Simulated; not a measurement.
## SnO: geometry relaxation (part 1 of 2)

SnO (slab, 8 atoms in the cell), computed with DFT PBE+D3(BJ), scalar-relativistic, plane waves, PAW, PAW set soft_1, no spin polarisation.

The structure derives from a Materials Project entry. The input holds or restrains some coordinates. Forces given for the steps count only the free coordinates. Figures and captions count atoms from 1; the log counts them from 0 in places.

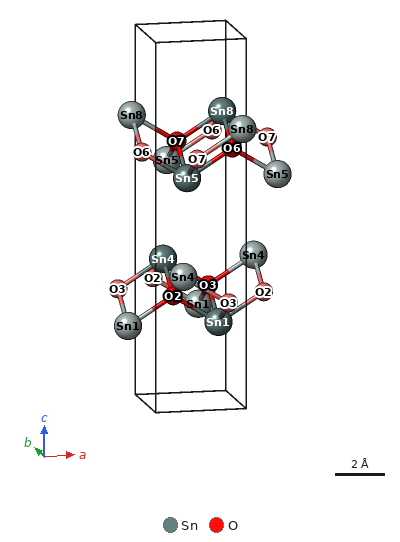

The starting structure (ball-and-stick view of the cell of the calculation, with the vacuum cut short, seen slightly off an axis; neighbours outside the cell are drawn fainter; atoms are numbered from 1 in the order of the input). An atom can appear more than once, as a periodic image.

**The input**
```yaml
crystal:
  lattice:
    - [3.8201634548, 0.0, 0.0]
    - [0.0, 3.8201634548, 0.0]
    - [0.0, 0.0, 22.22608119]
  atoms:
    - { symbol: Sn, position: [0.75, 0.25, 0.2024648413] }
    - { symbol: O, position: [0.25, 0.25, 0.2555688029] }
    - { symbol: O, position: [0.75, 0.75, 0.2555874624] }
    - { symbol: Sn, position: [0.25, 0.75, 0.3086471564] }
    - { symbol: Sn, position: [0.375, 1.125, 0.4816729729] }
    - { symbol: O, position: [-0.125, 1.125, 0.5347335067] }
    - { symbol: O, position: [0.375, 1.625, 0.5347521145] }
    - { symbol: Sn, position: [-0.125, 1.625, 0.5878566526] }
basis:
  ecutwfc: 420
kpoints:
  mp_grid: { grid: [7, 7, 1] }
hamiltonian:
  xc: pbe
  pseudopotentials: { kind: paw, paw: { folder: soft_1 } }
  dispersion: d3bj
scf:
  occupations: { method: gaussian, width: 0.05 }
output:
  forces: true
  eigenvalues: true
  write_density: true
  write_potential: true
  elf: true
  volumetric_format: npy
relax:
  adjacent_minimum: "off"
  f_tol: 0.003
  max_steps: 20
  constraints: [{ site: 0 }, { sites: [1, 2, 3, 4, 5, 6, 7], fix: xy }]
efield:
  axis: 3
  dipole_correction: true
  ramp_width: 0.04
```

Hardware: 2 threads of Intel Xeon (Sapphire Rapids), 32 GiB of memory available, shared host.

Command:
```bash
dft run input.yaml --threads 2 --pin off --max-ram 6144MiB --backend cpu --events-out ev --progress --plain --runs-dir out
```

**Output**
```
Engine: dft, x86_64-unknown-linux-gnu
Pseudopotentials: kind: paw
Pseudopotential: Sn, paw, valence charge 14, recommended cutoff 420 eV (normal), [file]
Pseudopotential: O, paw, valence charge 6, recommended cutoff 420 eV (normal), [file]
Functional definition: PBE
  parameter kappa = 0.804
  parameter beta = 0.06672455060314922
  exchange = pbe_x(kappa = kappa, mu = beta*pi^2/3)
  correlation = pbe_c(beta = beta)
Crystal: 8 atoms, lattice volume = 324.360 Å³
Basis set: ecut = 420 eV, 6355 PW (Γ), exchange–correlation on 54×54×300 points (8 copies of the dense FFT grid, shifted against one another)
Bands: 48, of which v1, the nominal top of the filled ones, is band 40 counted from 1 (39 counted from 0)
Symmetry: 1 space group operations
k-points: 25 of 49 (time reversal used)
Non-local potential: Sn, projectors of the file, l = 0: 2, l = 1: 2, l = 2: 2, l = 3: 1
Non-local potential: O, projectors of the file, l = 0: 2, l = 1: 2, l = 2: 1
PAW form: soft (Blöchl's): semilocal exchange-correlation on the pseudo side does not see the compensation charge
PAW one-centre angular grid: Sn, 590 points (default); XC on 64 Gauss nodes
PAW one-centre angular grid: O, 110 points (default); XC on 64 Gauss nodes
Initial density: superposition of atomic densities (neutral atoms: chi_scale 0, normalization atom)
Initial wavefunctions: pseudopotential atomic-orbital guess
Functional: x = pbe(κ = 0.804, μ = 0.2195149727645171), c = pbe(β = 0.06672455060314922)
SCF iter   1: F=—  HF=-26376.221808 eV  |F-HF|=—  |Δ(HF+E_count)|=         —  Δρ=9.25e-2  dr2=3.29e1  ethr=3.10e-3  p=0.000 e·Å  D=2.68e-7 V/Å  ΔV_dip=-0.00 eV  dr2_dipole=1.47e-12  V_vac-E_F(+/−)=5.79/5.79 eV  ⟨swp⟩=7.1  Hψ=4657  notcnv=0
efield: sawtooth ramp at fractional position 0.8752 (placed from the atoms, in the widest stretch of the axis that holds none; the zero of the levels goes with the place), width 0.0400; the density the first Hamiltonian is built on has a dipole p = 0.000 e·Å; the dipole correction subtracts the counter field D = 2.68e-7 V/Å, which shifts the + side's vacuum level by -0.00 eV against the − side's; the planar-averaged density in the ramp window peaks in size at 2.8e-6 e/Å³
preconditioner: auto → Resta (q_TF=auto, 2.161 Å⁻¹)  ε∞=2.0  [insulator: Δε(μ)=3.099 eV  Ē_g=18.181 eV  σ=0.050 eV  W_gap=1.00  n_scr=50 (ndim 8)  ℏωp=18.4 eV  f_vac=0.459  D(μ)=0.00/eV (n_scr^D=0)  ε∞_Penn≈2.0  vacuum switching on, ρ_ref=2.4e-2 e/Å³]
SCF iter   2: F=—  HF=-26370.124820 eV  |F-HF|=—  |Δ(HF+E_count)|=    6.10e0  Δρ=6.49e-2  dr2=1.01e1  ethr=3.10e-3  p=0.000 e·Å  D=6.80e-6 V/Å  ΔV_dip=-0.00 eV  dr2_dipole=1.04e-9  V_vac-E_F(+/−)=3.10/3.10 eV  ⟨swp⟩=4.6  Hψ=3013  notcnv=0  defer=79
SCF iter   3: F=—  HF=-26368.221685 eV  |F-HF|=—  |Δ(HF+E_count)|=    1.90e0  Δρ=1.42e-2  dr2=6.08e-1  ethr=3.10e-3  p=-0.000 e·Å  D=-3.69e-7 V/Å  ΔV_dip=0.00 eV  dr2_dipole=4.70e-10  V_vac-E_F(+/−)=4.21/4.21 eV  ⟨swp⟩=3.0  Hψ=2131  notcnv=0  defer=84
SCF iter   4: F=—  HF=-26368.170517 eV  |F-HF|=—  |Δ(HF+E_count)|=   5.12e-2  Δρ=5.58e-3  dr2=1.79e-1  ethr=7.60e-4  p=0.000 e·Å  D=3.88e-5 V/Å  ΔV_dip=-0.00 eV  dr2_dipole=3.54e-8  V_vac-E_F(+/−)=3.55/3.55 eV  ⟨swp⟩=3.0  Hψ=1887  notcnv=0  defer=82
SCF iter   5: F=—  HF=-26368.139456 eV  |F-HF|=—  |Δ(HF+E_count)|=   3.11e-2  Δρ=1.95e-3  dr2=2.04e-2  ethr=2.24e-4  p=-0.000 e·Å  D=-1.87e-5 V/Å  ΔV_dip=0.00 eV  dr2_dipole=1.31e-8  V_vac-E_F(+/−)=3.86/3.86 eV  ⟨swp⟩=3.0  Hψ=1595  notcnv=0  defer=82
SCF iter   6: F=—  HF=-26368.135723 eV  |F-HF|=—  |Δ(HF+E_count)|=   3.73e-3  Δρ=4.22e-4  dr2=1.61e-3  ethr=2.55e-5  p=0.000 e·Å  D=2.53e-5 V/Å  ΔV_dip=-0.00 eV  dr2_dipole=2.15e-8  V_vac-E_F(+/−)=3.86/3.86 eV  ⟨swp⟩=2.3  Hψ=1581  notcnv=0  defer=82
SCF iter   7: F=—  HF=-26368.135774 eV  |F-HF|=—  |Δ(HF+E_count)|=   5.08e-5  Δρ=3.60e-4  dr2=6.49e-4  ethr=2.01e-6  p=-0.000 e·Å  D=-2.31e-5 V/Å  ΔV_dip=0.00 eV  dr2_dipole=1.78e-8  V_vac-E_F(+/−)=3.92/3.92 eV  ⟨swp⟩=3.5  Hψ=2332  notcnv=0  defer=82
SCF iter   8: F=—  HF=-26368.135646 eV  |F-HF|=—  |Δ(HF+E_count)|=   1.27e-4  Δρ=1.36e-4  dr2=5.43e-5  ethr=8.11e-7  p=0.000 e·Å  D=3.09e-5 V/Å  ΔV_dip=-0.00 eV  dr2_dipole=3.24e-8  V_vac-E_F(+/−)=3.91/3.91 eV  ⟨swp⟩=2.0  Hψ=1507  notcnv=0  defer=82
SCF iter   9: F=—  HF=-26368.135449 eV  |F-HF|=—  |Δ(HF+E_count)|=   1.97e-4  Δρ=5.91e-5  dr2=1.62e-5  ethr=6.78e-8  p=0.000 e·Å  D=6.61e-7 V/Å  ΔV_dip=-0.00 eV  dr2_dipole=1.09e-10  V_vac-E_F(+/−)=3.90/3.90 eV  ⟨swp⟩=2.1  Hψ=1671  notcnv=0  defer=82
SCF iter  10: F=—  HF=-26368.135447 eV  |F-HF|=—  |Δ(HF+E_count)|=   2.17e-6  Δρ=1.55e-5  dr2=1.07e-6  ethr=2.03e-8  p=-0.000 e·Å  D=-4.44e-6 V/Å  ΔV_dip=0.00 eV  dr2_dipole=2.90e-10  V_vac-E_F(+/−)=3.90/3.90 eV  ⟨swp⟩=2.0  Hψ=1507  notcnv=0  defer=82
SCF iter  11: F=-26368.135447 eV  HF=-26368.135447 eV  |F-HF|=4.15e-9  |Δ(HF+E_count)|=   4.69e-8  Δρ=1.79e-6  dr2=1.15e-8  ethr=2.81e-10  p=0.000 e·Å  D=5.81e-6 V/Å  ΔV_dip=-0.00 eV  dr2_dipole=1.34e-9  V_vac-E_F(+/−)=3.91/3.91 eV  ⟨swp⟩=22.0  Hψ=11996  notcnv=0
SCF 1 converged in 11 iterations: F = -26368.135447 eV  dr2 = 1.15e-8
  greatest PAW one-centre occupation: 0.993 electrons in one spin orbital (limit 2), on the Sn atom at site 3 (counted from 0), in its partial waves of l = 2
relax step   1: F+E_penalty+E_count = -26368.13544711 eV  Δ(F+E_penalty+E_count) = +0.000e0 eV  max|allowed force component| = 2.245e-2 eV/Å  Δτ_max = 0.0000 Å  (11 SCF iters, dr2 threshold 2.25e-7 eV, accepted)
Initial density: handed on by an earlier stage of this run
Initial wavefunctions: those handed on with the density
iter 1 solved again at ethr=4.71e-5 eV; its pass at ethr=3.10e-3 eV (dr2=3.77e-2 eV) is discarded
SCF iter   1: F=—  HF=-26368.147938 eV  |F-HF|=—  |Δ(HF+E_count)|=         —  Δρ=3.23e-3  dr2=3.89e-2  ethr=4.71e-5  p=0.000 e·Å  D=5.57e-6 V/Å  ΔV_dip=-0.00 eV  dr2_dipole=1.18e-4  V_vac-E_F(+/−)=3.93/3.93 eV  ⟨swp⟩=1.8  Hψ=3997  notcnv=0  defer=87
efield: sawtooth ramp at fractional position 0.8752 (handed on by an earlier solve), width 0.0400; the density the first Hamiltonian is built on has a dipole p = 0.000 e·Å; the dipole correction subtracts the counter field D = 5.57e-6 V/Å, which shifts the + side's vacuum level by -0.00 eV against the − side's; the planar-averaged density in the ramp window peaks in size at 1.8e-6 e/Å³
preconditioner: auto → Resta (q_TF=auto, 2.161 Å⁻¹)  ε∞=2.1  [insulator: Δε(μ)=2.168 eV  Ē_g=17.635 eV  σ=0.050 eV  W_gap=1.00  n_scr=50 (ndim 8)  ℏωp=18.4 eV  f_vac=0.495  D(μ)=0.00/eV (n_scr^D=0)  ε∞_Penn≈2.1  vacuum switching on, ρ_ref=2.3e-2 e/Å³]
SCF iter   2: F=—  HF=-26368.137581 eV  |F-HF|=—  |Δ(HF+E_count)|=   1.04e-2  Δρ=1.48e-3  dr2=6.31e-3  ethr=4.71e-5  p=0.004 e·Å  D=2.09e-3 V/Å  ΔV_dip=-0.05 eV  dr2_dipole=6.60e-5  V_vac-E_F(+/−)=3.87/3.91 eV  ⟨swp⟩=2.0  Hψ=1629  notcnv=0  defer=87
SCF iter   3: F=—  HF=-26368.137101 eV  |F-HF|=—  |Δ(HF+E_count)|=   4.80e-4  Δρ=7.31e-4  dr2=1.85e-3  ethr=7.89e-6  p=-0.006 e·Å  D=-3.10e-3 V/Å  ΔV_dip=0.07 eV  dr2_dipole=1.45e-4  V_vac-E_F(+/−)=3.98/3.91 eV  ⟨swp⟩=2.0  Hψ=1607  notcnv=0  defer=87
SCF iter   4: F=—  HF=-26368.136902 eV  |F-HF|=—  |Δ(HF+E_count)|=   2.00e-4  Δρ=2.75e-4  dr2=1.71e-4  ethr=2.32e-6  p=-0.001 e·Å  D=-3.17e-4 V/Å  ΔV_dip=0.01 eV  dr2_dipole=1.87e-7  V_vac-E_F(+/−)=3.91/3.91 eV  ⟨swp⟩=2.0  Hψ=1566  notcnv=0  defer=87
SCF iter   5: F=—  HF=-26368.136943 eV  |F-HF|=—  |Δ(HF+E_count)|=   4.18e-5  Δρ=1.35e-4  dr2=8.43e-5  ethr=2.14e-7  p=0.000 e·Å  D=1.25e-4 V/Å  ΔV_dip=-0.00 eV  dr2_dipole=6.76e-6  V_vac-E_F(+/−)=3.91/3.91 eV  ⟨swp⟩=2.8  Hψ=1635  notcnv=0  defer=87
SCF iter   6: F=—  HF=-26368.136945 eV  |F-HF|=—  |Δ(HF+E_count)|=   1.51e-6  Δρ=2.25e-5  dr2=1.93e-6  ethr=1.05e-7  p=-0.001 e·Å  D=-3.87e-4 V/Å  ΔV_dip=0.01 eV  dr2_dipole=7.57e-8  V_vac-E_F(+/−)=3.92/3.91 eV  ⟨swp⟩=2.0  Hψ=1467  notcnv=0  defer=87
SCF iter   7: F=—  HF=-26368.136741 eV  |F-HF|=—  |Δ(HF+E_count)|=   2.04e-4  Δρ=1.38e-5  dr2=9.99e-7  ethr=2.42e-9  p=-0.000 e·Å  D=-2.29e-4 V/Å  ΔV_dip=0.01 eV  dr2_dipole=2.04e-7  V_vac-E_F(+/−)=3.91/3.91 eV  ⟨swp⟩=2.7  Hψ=2259  notcnv=0  defer=87
SCF iter   8: F=—  HF=-26368.136741 eV  |F-HF|=—  |Δ(HF+E_count)|=   8.25e-8  Δρ=4.71e-6  dr2=6.62e-8  ethr=1.25e-9  p=-0.001 e·Å  D=-3.11e-4 V/Å  ΔV_dip=0.01 eV  dr2_dipole=2.48e-10  V_vac-E_F(+/−)=3.92/3.91 eV  ⟨swp⟩=2.0  Hψ=1497  notcnv=0  defer=87
SCF iter   9: F=-26368.136741 eV  HF=-26368.136741 eV  |F-HF|=2.02e-9  |Δ(HF+E_count)|=   1.00e-8  Δρ=1.85e-6  dr2=1.22e-8  ethr=3.94e-11  p=-0.001 e·Å  D=-3.12e-4 V/Å  ΔV_dip=0.01 eV  dr2_dipole=2.84e-10  V_vac-E_F(+/−)=3.92/3.91 eV  ⟨swp⟩=18.6  Hψ=10261  notcnv=0
SCF 2 converged in 9 iterations: F = -26368.136741 eV  dr2 = 1.22e-8
  greatest PAW one-centre occupation: 0.993 electrons in one spin orbital (limit 2), on the Sn atom at site 4 (counted from 0), in its partial waves of l = 2
relax step   2: F+E_penalty+E_count = -26368.13674132 eV  Δ(F+E_penalty+E_count) = -1.294e-3 eV  max|allowed force component| = 3.357e-2 eV/Å  Δτ_max = 0.0680 Å  (9 SCF iters, dr2 threshold 3.15e-8 eV, accepted)
SCF iter   1: F=—  HF=-26368.147508 eV  |F-HF|=—  |Δ(HF+E_count)|=         —  Δρ=3.08e-3  dr2=3.51e-2  ethr=4.44e-4  p=-0.001 e·Å  D=-3.12e-4 V/Å  ΔV_dip=0.01 eV  dr2_dipole=1.23e-4  V_vac-E_F(+/−)=3.93/3.92 eV  ⟨swp⟩=4.4  Hψ=2688  notcnv=0  defer=88
efield: sawtooth ramp at fractional position 0.8752 (handed on by an earlier solve), width 0.0400; the density the first Hamiltonian is built on has a dipole p = -0.001 e·Å; the dipole correction subtracts the counter field D = -3.12e-4 V/Å, which shifts the + side's vacuum level by +0.01 eV against the − side's; the planar-averaged density in the ramp window peaks in size at 3.0e-6 e/Å³
preconditioner: auto → Resta (q_TF=auto, 2.161 Å⁻¹)  ε∞=2.1  [insulator: Δε(μ)=2.118 eV  Ē_g=17.643 eV  σ=0.050 eV  W_gap=1.00  n_scr=50 (ndim 8)  ℏωp=18.4 eV  f_vac=0.497  D(μ)=0.00/eV (n_scr^D=0)  ε∞_Penn≈2.1  vacuum switching on, ρ_ref=2.3e-2 e/Å³]
SCF iter   2: F=—  HF=-26368.138030 eV  |F-HF|=—  |Δ(HF+E_count)|=   9.48e-3  Δρ=1.40e-3  dr2=5.66e-3  ethr=4.39e-5  p=0.003 e·Å  D=1.81e-3 V/Å  ΔV_dip=-0.04 eV  dr2_dipole=5.08e-5  V_vac-E_F(+/−)=3.88/3.92 eV  ⟨swp⟩=2.0  Hψ=1821  notcnv=0  defer=88
SCF iter   3: F=—  HF=-26368.137461 eV  |F-HF|=—  |Δ(HF+E_count)|=   5.68e-4  Δρ=5.39e-4  dr2=1.03e-3  ethr=7.07e-6  p=-0.006 e·Å  D=-3.08e-3 V/Å  ΔV_dip=0.07 eV  dr2_dipole=1.72e-4  V_vac-E_F(+/−)=3.97/3.90 eV  ⟨swp⟩=2.0  Hψ=1587  notcnv=0  defer=88
SCF iter   4: F=—  HF=-26368.137387 eV  |F-HF|=—  |Δ(HF+E_count)|=   7.48e-5  Δρ=1.80e-4  dr2=9.33e-5  ethr=1.29e-6  p=0.001 e·Å  D=3.89e-4 V/Å  ΔV_dip=-0.01 eV  dr2_dipole=1.07e-5  V_vac-E_F(+/−)=3.91/3.92 eV  ⟨swp⟩=2.0  Hψ=1503  notcnv=0  defer=88
SCF iter   5: F=—  HF=-26368.137454 eV  |F-HF|=—  |Δ(HF+E_count)|=   6.71e-5  Δρ=7.74e-5  dr2=2.85e-5  ethr=1.17e-7  p=-0.001 e·Å  D=-2.98e-4 V/Å  ΔV_dip=0.01 eV  dr2_dipole=6.81e-10  V_vac-E_F(+/−)=3.91/3.91 eV  ⟨swp⟩=2.3  Hψ=1617  notcnv=0  defer=88
SCF iter   6: F=—  HF=-26368.137245 eV  |F-HF|=—  |Δ(HF+E_count)|=   2.09e-4  Δρ=2.00e-5  dr2=1.43e-6  ethr=3.57e-8  p=-0.001 e·Å  D=-2.94e-4 V/Å  ΔV_dip=0.01 eV  dr2_dipole=9.59e-8  V_vac-E_F(+/−)=3.92/3.91 eV  ⟨swp⟩=2.0  Hψ=1545  notcnv=0  defer=88
SCF iter   7: F=—  HF=-26368.137245 eV  |F-HF|=—  |Δ(HF+E_count)|=   6.54e-7  Δρ=9.68e-6  dr2=6.40e-7  ethr=1.79e-9  p=-0.000 e·Å  D=-1.32e-4 V/Å  ΔV_dip=0.00 eV  dr2_dipole=2.08e-7  V_vac-E_F(+/−)=3.92/3.91 eV  ⟨swp⟩=3.2  Hψ=2142  notcnv=0  defer=88
SCF iter   8: F=-26368.137245 eV  HF=-26368.137245 eV  |F-HF|=4.83e-9  |Δ(HF+E_count)|=   5.76e-8  Δρ=2.64e-6  dr2=2.49e-8  ethr=8.80e-11  p=-0.000 e·Å  D=-2.17e-4 V/Å  ΔV_dip=0.00 eV  dr2_dipole=1.31e-10  V_vac-E_F(+/−)=3.92/3.91 eV  ⟨swp⟩=17.5  Hψ=10950  notcnv=0
SCF 3 converged in 8 iterations: F = -26368.137245 eV  dr2 = 2.49e-8
relax step   3: F+E_penalty+E_count = -26368.13724518 eV  Δ(F+E_penalty+E_count) = -5.039e-4 eV  max|allowed force component| = 1.470e-2 eV/Å  Δτ_max = 0.0646 Å  (8 SCF iters, dr2 threshold 7.04e-8 eV, accepted)
SCF iter   1: F=—  HF=-26368.137432 eV  |F-HF|=—  |Δ(HF+E_count)|=         —  Δρ=6.32e-5  dr2=1.77e-5  ethr=1.85e-7  p=-0.000 e·Å  D=-2.17e-4 V/Å  ΔV_dip=0.00 eV  dr2_dipole=8.74e-7  V_vac-E_F(+/−)=3.91/3.91 eV  ⟨swp⟩=2.6  Hψ=2699  notcnv=0  defer=3
efield: sawtooth ramp at fractional position 0.8752 (handed on by an earlier solve), width 0.0400; the density the first Hamiltonian is built on has a dipole p = -0.000 e·Å; the dipole correction subtracts the counter field D = -2.17e-4 V/Å, which shifts the + side's vacuum level by +0.00 eV against the − side's; the planar-averaged density in the ramp window peaks in size at 3.2e-6 e/Å³
preconditioner: auto → Resta (q_TF=auto, 2.161 Å⁻¹)  ε∞=2.1  [insulator: Δε(μ)=2.140 eV  Ē_g=17.642 eV  σ=0.050 eV  W_gap=1.00  n_scr=50 (ndim 8)  ℏωp=18.4 eV  f_vac=0.497  D(μ)=0.00/eV (n_scr^D=0)  ε∞_Penn≈2.1  vacuum switching on, ρ_ref=2.3e-2 e/Å³]
SCF iter   2: F=—  HF=-26368.137264 eV  |F-HF|=—  |Δ(HF+E_count)|=   1.68e-4  Δρ=3.60e-5  dr2=3.31e-6  ethr=2.22e-8  p=0.000 e·Å  D=4.83e-5 V/Å  ΔV_dip=-0.00 eV  dr2_dipole=1.75e-7  V_vac-E_F(+/−)=3.91/3.91 eV  ⟨swp⟩=2.7  Hψ=2113  notcnv=0  defer=2
SCF iter   3: F=—  HF=-26368.137263 eV  |F-HF|=—  |Δ(HF+E_count)|=   2.22e-7  Δρ=1.70e-5  dr2=1.17e-6  ethr=4.13e-9  p=-0.000 e·Å  D=-1.55e-4 V/Å  ΔV_dip=0.00 eV  dr2_dipole=3.55e-7  V_vac-E_F(+/−)=3.91/3.91 eV  ⟨swp⟩=2.0  Hψ=1612  notcnv=0  defer=2
SCF iter   4: F=—  HF=-26368.137263 eV  |F-HF|=—  |Δ(HF+E_count)|=   1.93e-7  Δρ=5.98e-6  dr2=8.61e-8  ethr=1.46e-9  p=-0.000 e·Å  D=-2.82e-5 V/Å  ΔV_dip=0.00 eV  dr2_dipole=1.58e-9  V_vac-E_F(+/−)=3.91/3.91 eV  ⟨swp⟩=2.0  Hψ=1479  notcnv=0  defer=2
SCF iter   5: F=-26368.137263 eV  HF=-26368.137263 eV  |F-HF|=2.76e-8  |Δ(HF+E_count)|=   1.88e-8  Δρ=3.19e-6  dr2=3.36e-8  ethr=5.19e-11  p=-0.000 e·Å  D=-2.47e-5 V/Å  ΔV_dip=0.00 eV  dr2_dipole=2.72e-9  V_vac-E_F(+/−)=3.91/3.91 eV  ⟨swp⟩=15.2  Hψ=9866  notcnv=0
SCF 4 converged in 5 iterations: F = -26368.137263 eV  dr2 = 3.36e-8
relax step   4: F+E_penalty+E_count = -26368.13726309 eV  Δ(F+E_penalty+E_count) = -1.790e-5 eV  max|allowed force component| = 1.128e-3 eV/Å  Δτ_max = 0.0016 Å  (5 SCF iters, dr2 threshold 4.15e-8 eV, accepted)
iter 1 solved again at ethr=4.17e-11 eV; its pass at ethr=3.10e-3 eV (dr2=3.33e-8 eV) is discarded
SCF iter   1: F=—  HF=-26368.137221 eV  |F-HF|=—  |Δ(HF+E_count)|=         —  Δρ=3.30e-6  dr2=3.44e-8  ethr=4.17e-11  p=-0.000 e·Å  D=-2.47e-5 V/Å  ΔV_dip=0.00 eV  dr2_dipole=2.23e-9  V_vac-E_F(+/−)=3.91/3.91 eV  ⟨swp⟩=1.0  Hψ=3000  notcnv=0
efield: sawtooth ramp at fractional position 0.8752 (handed on by an earlier solve), width 0.0400; the density the first Hamiltonian is built on has a dipole p = -0.000 e·Å; the dipole correction subtracts the counter field D = -2.47e-5 V/Å, which shifts the + side's vacuum level by +0.00 eV against the − side's; the planar-averaged density in the ramp window peaks in size at 3.2e-6 e/Å³
SCF iter   2: F=—  HF=-26368.137263 eV  |F-HF|=—  |Δ(HF+E_count)|=   4.18e-5  Δρ=1.99e-6  dr2=1.31e-8  ethr=4.17e-11  p=-0.000 e·Å  D=-3.84e-5 V/Å  ΔV_dip=0.00 eV  dr2_dipole=7.39e-11  V_vac-E_F(+/−)=3.91/3.91 eV  ⟨swp⟩=2.2  Hψ=2116  notcnv=0
SCF iter   3: F=-26368.137263 eV  HF=-26368.137263 eV  |F-HF|=6.98e-10  |Δ(HF+E_count)|=   2.04e-9  Δρ=5.96e-7  dr2=8.88e-10  ethr=1.12e-11  p=-0.000 e·Å  D=-3.62e-5 V/Å  ΔV_dip=0.00 eV  dr2_dipole=3.66e-12  V_vac-E_F(+/−)=3.91/3.91 eV  ⟨swp⟩=9.2  Hψ=7787  notcnv=0
SCF 5 converged in 3 iterations: F = -26368.137263 eV  dr2 = 8.88e-10
relax step   5: F+E_penalty+E_count = -26368.13726311 eV  Δ(F+E_penalty+E_count) = -2.370e-8 eV  max|allowed force component| = 1.195e-3 eV/Å  Δτ_max = 0.0000 Å  (3 SCF iters, accepted)
```

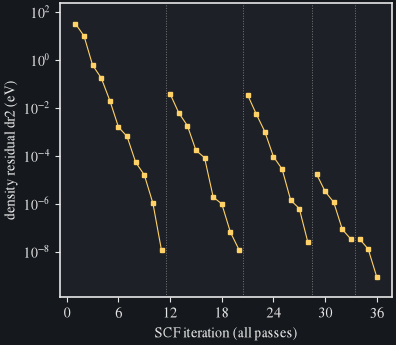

Convergence of the self-consistent field: density residual dr2 against the SCF iteration. The dotted lines part the SCF passes of the relaxation: geometry steps, rejected trials and re-solves on a re-selected basis. The 5 passes take 3 to 11 iterations each, 36 in all.
